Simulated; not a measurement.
## CsSnBr3 (Pm-3m): least direct gap against volume

The cell of CsSnBr3 (Pm-3m) is scaled evenly and the response computed anew at each volume, on one mesh. The atoms keep their fractional positions.

Cell: a, b, c = 5.839, 5.839, 5.839 Å (primitive vectors), 5 atoms.

Method: PBE, independent particles, k-mesh 4×4×4 with interpolation inside its cells, Gaussian parameter 0.1 eV.

Launch of the response step: `dft run input.yaml --threads 4 --pin off --max-ram 8192MiB --backend cpu --events-out ev --progress --plain --runs-dir out`. The series took 3.9 min in all, on 4 threads of Intel(R) Xeon(R) Processor @ 2.50GHz (Skylake/Cascade Lake), with other jobs on the host.

| V/V₀ | V (Å³, primitive cell) | least direct gap (eV) |
| --- | --- | --- |
| 0.94 | 187.13 | ? |
| 0.96 | 191.11 | 0.274 |
| 0.98 | 195.09 | 0.389 |
| 1.00 | 199.07 | 0.497 |
| 1.02 | 203.06 | 0.598 |
| 1.04 | 207.04 | 0.693 |
| 1.06 | 211.02 | 0.782 |

For small changes the quantity should be close to linear in ln V.

Working, on the rows shown:

| x = ln(V/V₀) | y = least direct gap |
| --- | --- |
| -0.040822 | 0.274 |
| -0.0202027 | 0.389 |
| 0 | 0.497 |
| 0.0198026 | 0.598 |
| 0.0392207 | 0.693 |
| 0.0582689 | 0.782 |

Means: x̄ = 0.0093779, ȳ = 0.53883. Σ(x − x̄)(y − ȳ) = 0.03523, Σ(x − x̄)² = 0.006873. Slope = 0.03523 / 0.006873 = 5.125; intercept = ȳ − slope · x̄ = 0.49077. The line misses the rows shown by at most 0.0075 eV.

Task: What does the fit predict for the withheld row, and how well does it do?

Result: At x = -0.061875 the line gives y = 0.17363 eV. The run gave 0.153 eV, so the extrapolation is off by 0.021 eV, 3 % of the range in the table.

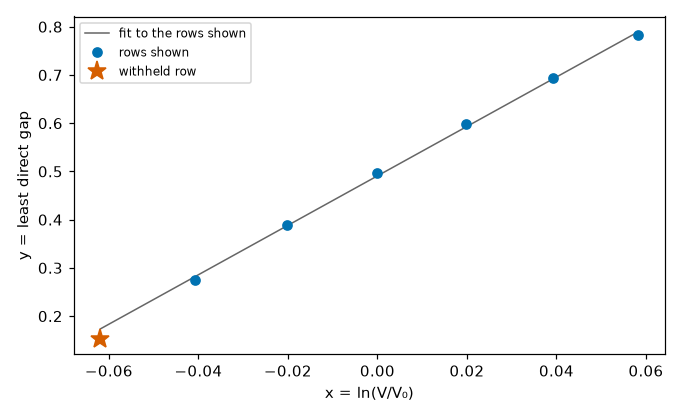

Between the rows on either side of x = 0 the slope is (0.598 − 0.389) / (0.019803 − (-0.020203)) = 5.224. That is a volume deformation potential of 5.2 eV: the least direct gap on this mesh narrows by 52 meV for each per cent of compression. PBE gaps are as a rule too small. Spin-orbit coupling is left out.
